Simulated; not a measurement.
## Electronic structure of LiCI₃ in real space

Input file:

```
crystal:
  lattice:
    - [5.1644788405, 0.0, 0.0]
    - [0.0, 5.1644788405, 0.0]
    - [0.0, 0.0, 5.1644788405]
  atoms:
    - { symbol: Li, position: [0.0, 0.0, 0.0] }
    - { symbol: C, position: [0.5, 0.5, 0.5], spin: 0.44 }
    - { symbol: I, position: [0.0, 0.5, 0.5] }
    - { symbol: I, position: [0.5, 0.0, 0.5] }
    - { symbol: I, position: [0.5, 0.5, 0.0] }
basis:
  ecutwfc: 420
kpoints:
  mp_grid: { grid: [8, 8, 8] }
hamiltonian:
  xc: pbesol
scf:
  occupations: { method: gaussian, width: 0.1 }
output:
  forces: true
  stress: true
  eigenvalues: true
  populations: true
  write_density: true
  write_potential: true
  elf: true
  volumetric_format: npy
magnetization:
  spin_polarized: true
relax:
  adjacent_minimum: "off"
  f_tol: 0.01
  max_steps: 60
  cell: { stress_tol: 0.1 }
```

Command:

```sh
dft run input.yaml --threads 1 --pin off --max-ram 2560MiB --backend cpu --events-out ev --progress --plain --runs-dir out
```

Below, planes, directions and counts refer to the conventional cell (a = 5.09 Å, b = 5.09 Å, c = 5.09 Å, α = 90.00°, β = 90.00°, γ = 90.00°).

The fields are those of the run's last geometry, not of the input's.

Space group Pm-3m; the program warned that a starting moment wasn't kept; spin-polarised, but the moments vanished.

The calculation used DFT PBEsol, scalar-relativistic, plane waves, PAW.

The density is the valence pseudo-density of a PAW calculation; it isn't the true density close to the nuclei.

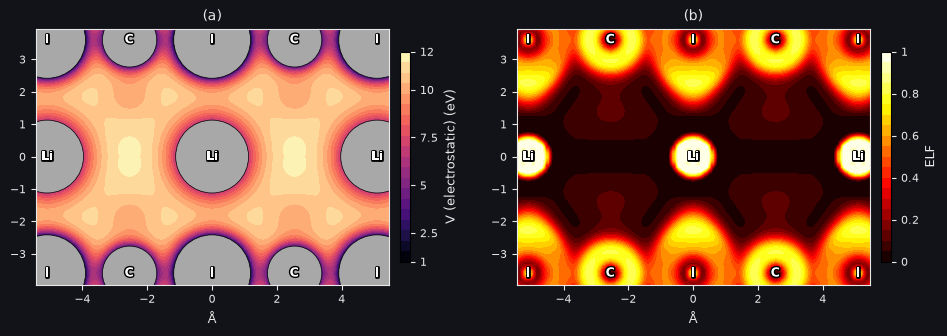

Figure 1. (a) electrostatic potential (local pseudopotential plus Hartree) felt by an electron; (b) ELF on the (011) plane of the conventional cell. Grey discs cover the atomic cores in the potential map.

Q: Interpret the plot.

A:
- Atoms in the plane: Li, C and I.
- C–I (2.55 Å): the ELF is about 0.50 at the midpoint.
- Li–I (3.60 Å): the ELF peaks at about 0.80 in the valence shell of I, 1.4 Å from its nucleus, and drops to about 0 between the two atoms: no shared electron pair shows on this line.
- The features right at Li lie inside the PAW spheres, where the map follows smoothed inner orbitals and isn't to be read closely.
- Outside the cores the potential energy rises away from the atoms and is highest about 2.5 Å from the nearest atoms; its zero is arbitrary.

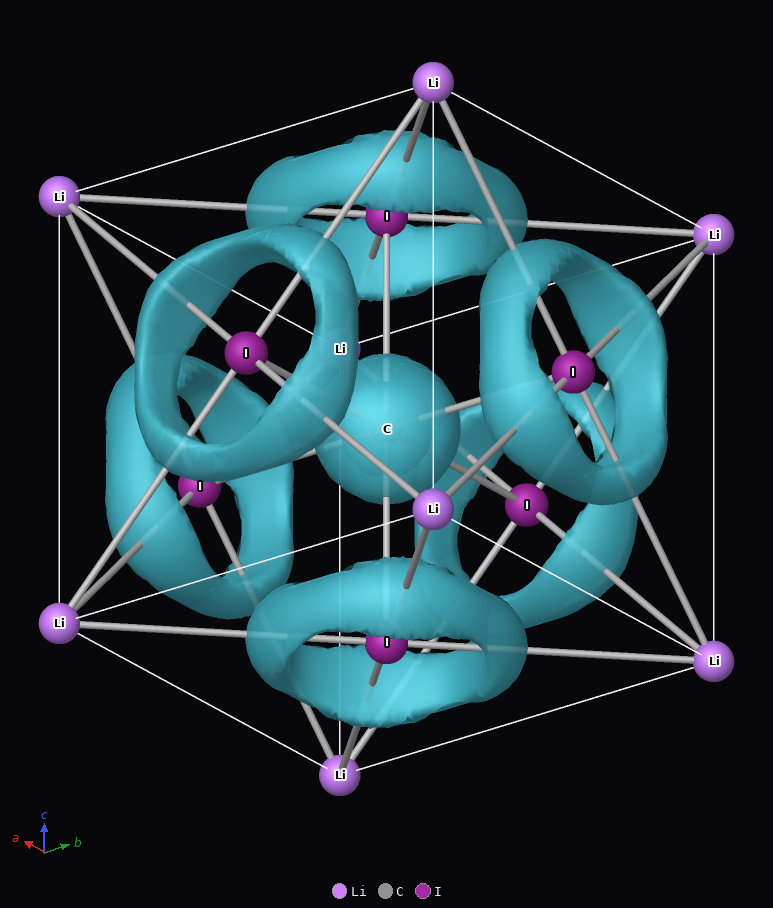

Figure 2. Isosurface of the ELF at 0.75 (cyan), seen at an oblique angle. Core shells and regions of very low density are left out. Sticks mark near contacts.

Q: Describe the localisation domains.

A: The ELF exceeds this value in one region wrapped around C (its valence shell) and three regions wrapped around I (the valence shell of each), counted in one cell of 5 atoms. Regions shared between cells count once.

Q: Metal or insulator at this level of theory?

A: It is gapless in this calculation (a metal or semimetal).

Run time: the PBEsol cell relaxation behind this (5 atoms in its input) took 3 min (wall time) on one thread of Arm Neoverse V1, with a peak memory of 0.56 GiB. The host was shared, so the time is rough. The program was a development build.
